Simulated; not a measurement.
# Run report: LiMg, single-point calculation

- system: LiMg (Pm-3m, 4 atoms in the cell)
- method: DFT PBE, scalar-relativistic, plane waves, PAW, no spin polarisation

The structure derives from a Materials Project entry. It belongs to a series of runs on one base structure; here: the host in the larger cell, on the changed cell's mesh. Figures and captions count atoms from 1; the log counts them from 0 in places.

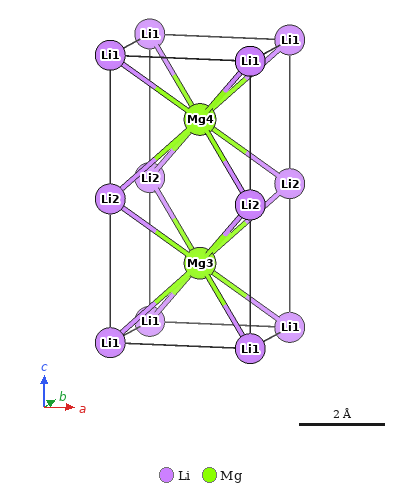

Figure 1. The structure (ball-and-stick view of the cell of the calculation, seen slightly off an axis; atoms are numbered from 1 in the order of the input).

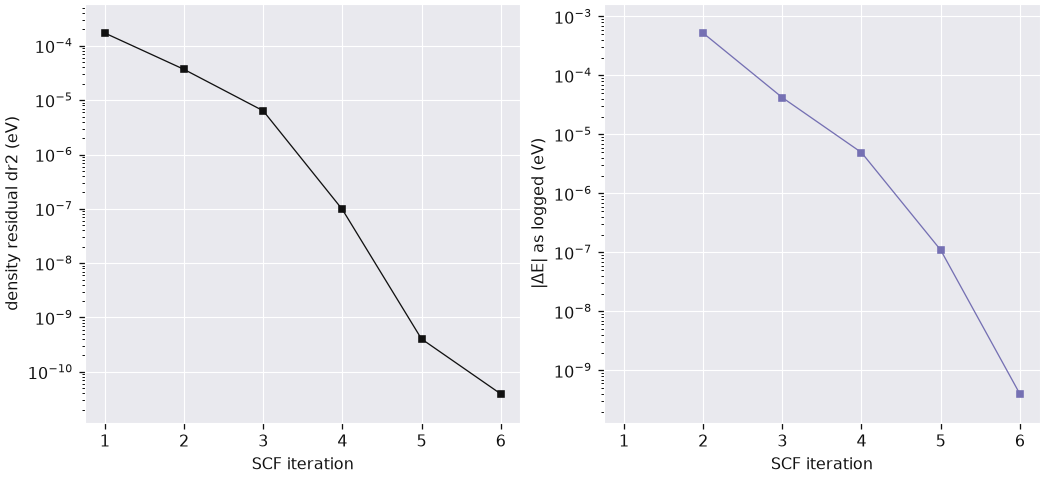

Figure 2. Convergence of the self-consistent field: density residual dr2 and size of the energy change against the SCF iteration. The residual falls at every step.

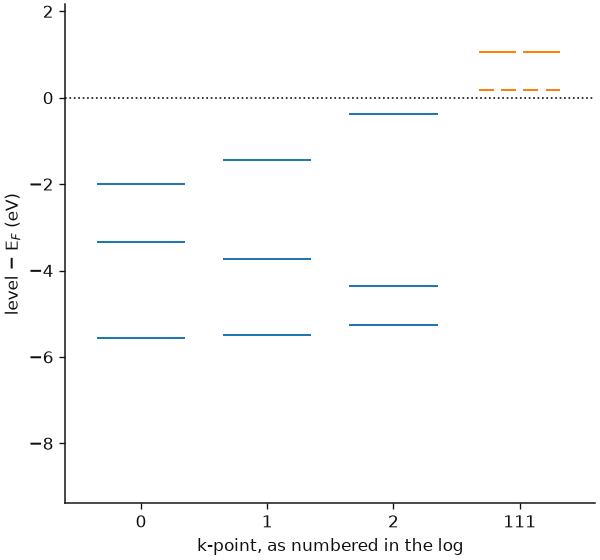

Figure 3. Kohn–Sham levels near the Fermi level (dotted) at the few k-points that the log prints; levels within 0.02 eV of each other stand side by side. The system is metallic on the full mesh.

The input that produced these results follows, with the program's output.

## The input
```yaml
crystal:
  lattice:
    - [3.4296775532, 0.0, 0.0]
    - [0.0, 3.4296775532, 0.0]
    - [0.0, 0.0, 6.8584275747]
  atoms:
    - { symbol: Li, position: [0.0, 0.0, 0.0] }
    - { symbol: Li, position: [0.0, 0.0, 0.5] }
    - { symbol: Mg, position: [0.5, 0.5, 0.25] }
    - { symbol: Mg, position: [0.5, 0.5, 0.75] }
basis:
  ecutwfc: 420
kpoints:
  mp_grid: { grid: [12, 12, 6] }
hamiltonian:
  xc: pbe
scf:
  occupations: { method: gaussian, width: 0.1 }
output:
  forces: true
  stress: true
  eigenvalues: true
```

Command:
```bash
dft run input.yaml --threads 2 --pin off --max-ram 5120MiB --backend cpu --events-out ev --progress --plain --runs-dir out
```

## Output
```
Engine: dft, aarch64-unknown-linux-gnu
Pseudopotentials: kind: paw
Pseudopotential: Li, paw, valence charge 3, recommended cutoff 420 eV (normal), Li.paw
Pseudopotential: Mg, paw, valence charge 10, recommended cutoff 420 eV (normal), Mg.paw
Functional definition: PBE
  parameter kappa = 0.804
  parameter beta = 0.06672455060314922
  exchange = pbe_x(kappa = kappa, mu = beta*pi^2/3)
  correlation = pbe_c(beta = beta)
Crystal: 4 atoms, lattice volume = 80.674 Å³
Basis set: ecut = 420 eV, 1555 PW (Γ), exchange–correlation on 48×48×96 points (8 copies of the dense FFT grid, shifted against one another)
Bands: 17, of which v1, the nominal top of the filled ones, is band 13 counted from 1 (12 counted from 0)
Symmetry: 32 space group operations
Space group: P4/mmm (ITA 123), of the structure as read, at distance tolerance 4.3e-5 Å
k-points: 112 of 864
Non-local potential: Li, projectors of the file, l = 0: 3, l = 1: 2, l = 2: 1
Non-local potential: Mg, projectors of the file, l = 0: 3, l = 1: 2, l = 2: 1
PAW form: soft (Blöchl's): semilocal exchange-correlation on the pseudo side does not see the compensation charge
PAW one-centre angular grid: Li, 110 points (default); XC on 64 Gauss nodes
PAW one-centre angular grid: Mg, 110 points (default); XC on 64 Gauss nodes
Initial density: superposition of atomic densities (neutral atoms: chi_scale 0, normalization atom), corrected by the library's trained network
Initial wavefunctions: pseudopotential atomic-orbital guess
Functional: x = pbe(κ = 0.804, μ = 0.2195149727645171), c = pbe(β = 0.06672455060314922)
SCF iter   1: F=—  HF=-4257.233262 eV  |F-HF|=—  |Δ(HF+E_count)|=         —  Δρ=5.22e-4  dr2=1.72e-4  ethr=1.77e-3  ⟨swp⟩=4.7  Hψ=8762  notcnv=0
preconditioner: auto → none  [insulator: Δε(μ)=0.118 eV  Ē_g=4.973 eV  σ=0.100 eV  W_gap=0.55  n_scr=16 (ndim 8)  ℏωp=10.1 eV  f_vac=0.000  D(μ)=1.41/eV (n_scr^D=2)  ε∞_Penn≈5.1]
SCF iter   2: F=—  HF=-4257.232738 eV  |F-HF|=—  |Δ(HF+E_count)|=   5.24e-4  Δρ=2.52e-4  dr2=3.69e-5  ethr=6.61e-7  ⟨swp⟩=2.1  Hψ=4229  notcnv=0
SCF iter   3: F=—  HF=-4257.232696 eV  |F-HF|=—  |Δ(HF+E_count)|=   4.22e-5  Δρ=1.00e-4  dr2=6.38e-6  ethr=1.42e-7  ⟨swp⟩=2.0  Hψ=3338  notcnv=0
SCF iter   4: F=—  HF=-4257.232701 eV  |F-HF|=—  |Δ(HF+E_count)|=   4.94e-6  Δρ=1.82e-5  dr2=9.75e-8  ethr=2.45e-8  ⟨swp⟩=2.0  Hψ=3108  notcnv=0
iter 5 did not close the SCF: its close was put off for the readings that it lacked (scf_convergence_deferred on its scf_iter line)
SCF iter   5: F=-4257.232701 eV  HF=-4257.232701 eV  |F-HF|=7.25e-10  |Δ(HF+E_count)|=   1.10e-7  Δρ=1.20e-6  dr2=4.03e-10  ethr=3.75e-10  ⟨swp⟩=2.0  Hψ=3006  notcnv=0
SCF iter   6: F=-4257.232701 eV  HF=-4257.232701 eV  |F-HF|=8.55e-11  |Δ(HF+E_count)|=  4.00e-10  Δρ=3.95e-7  dr2=3.93e-11  ethr=1.55e-12  ⟨swp⟩=1.6  Hψ=6002  notcnv=0
SCF 1 converged in 6 iterations: F = -4257.232701 eV  dr2 = 3.93e-11
  greatest PAW one-centre occupation: 1.000 electrons in one spin orbital (limit 2), on the Mg atom at site 3 (counted from 0), in its partial waves of l = 0
SCF converged after 6 iterations
Free energy (F): -4257.232701 eV
Harris-Foulkes:  -4257.232701 eV  (|F-HF|=8.55e-11)
Internal energy: -4257.225652 eV  (E = F + TS)
E sigma→0 (E₀):  -4257.229176 eV
Entropy (-TS):   -0.007049 eV (-1.762 meV/atom)
Fermi energy:    3.731690 eV
--- Per-component energies (eV) ---
  E_band       = -915.501191
  E_kinetic    = 192.676992
  E_local      = -3688.412702  (includes V_loc(G=0)·N_el)
  E_nonlocal   = 125.128684
  E_hartree    = 1318.521894
  E_xc         = -77.327247
  E_vxc        = -99.708997  (∫ρ·V_xc dr)
  E_paw        = -627.264085  (= ΣΔE_a)
  E_vpaw       = -82.228617  (= ΣTr[D̂ρ^β])
  E_aug_tail   = 0.000059  (compensation charges beyond the density's cutoff)
  E_ewald      = -1500.549246
  E_smearing   = -0.007049  (= −TS)
  E_closure    = -0.000000  (closes the sum)
  Σ components = -4257.232701   (vs F -4257.232701, Δ=0.00e0)
--- Forces (eV/Å), atoms counted from 1 ---
  atom   1  Li    -0.00000000     0.00000000     0.00000000
  atom   2  Li    -0.00000000    -0.00000000     0.00000000
  atom   3  Mg     0.00000000     0.00000000     0.00000000
  atom   4  Mg     0.00000000     0.00000000     0.00000000
  max |Σ_I F_I| component: 1.12e-31 eV/Å
--- Stress (GPa, compression-positive) ---
        0.052425       0.000000       0.000000
        0.000000       0.052425       0.000000
        0.000000       0.000000       0.054946
  P = ⅓ Tr σ = 0.0533 GPa (0.533 kbar)
--- Band table (eV; the first three rows and the last of 112) ---
  k-point 0: bands = ["-72.1423", "-72.1420", "-42.3776", "-42.3759", "-38.8995", "-38.8924", "-38.8924", "-38.8924", "-38.8919", "-38.8919", "-1.8406", "0.3995", "1.7355", "8.7919", "8.7919", "8.7951", "9.5994"]
  k-point 1: bands = ["-72.1423", "-72.1420", "-42.3775", "-42.3760", "-38.8990", "-38.8929", "-38.8924", "-38.8924", "-38.8919", "-38.8919", "-1.7626", "-0.0100", "2.2931", "7.5221", "8.8713", "8.8713", "9.6843"]
  k-point 2: bands = ["-72.1422", "-72.1420", "-42.3772", "-42.3763", "-38.8977", "-38.8942", "-38.8923", "-38.8923", "-38.8920", "-38.8920", "-1.5297", "-0.6247", "3.3509", "6.0104", "9.1090", "9.1090", "9.9375"]
  k-point 111: bands = ["-72.1415", "-72.1415", "-42.3733", "-42.3733", "-38.8986", "-38.8986", "-38.8986", "-38.8986", "-38.8948", "-38.8948", "3.9076", "3.9076", "3.9076", "3.9076", "4.7822", "4.7822", "5.9394"]
```

## Summary

| quantity | value |
| --- | --- |
| outcome | converged |
| space group (tolerance 0.01 Å) | Pm-3m (221) |
| electrons treated | 26 |
| free energy | −4257.2327 eV |
| Fermi energy | 3.732 eV |
| gap on the k-point mesh | none (metallic) |
| pressure | 0.05 GPa |
| largest force (length of the vector) | under 0.001 eV/Å |
| hardware | 2 threads of Arm Neoverse V2, 24 GiB of memory available, shared host |
| wall time | 3.1 s (CPU time 6 s) |
| peak memory | 0.39 GiB |
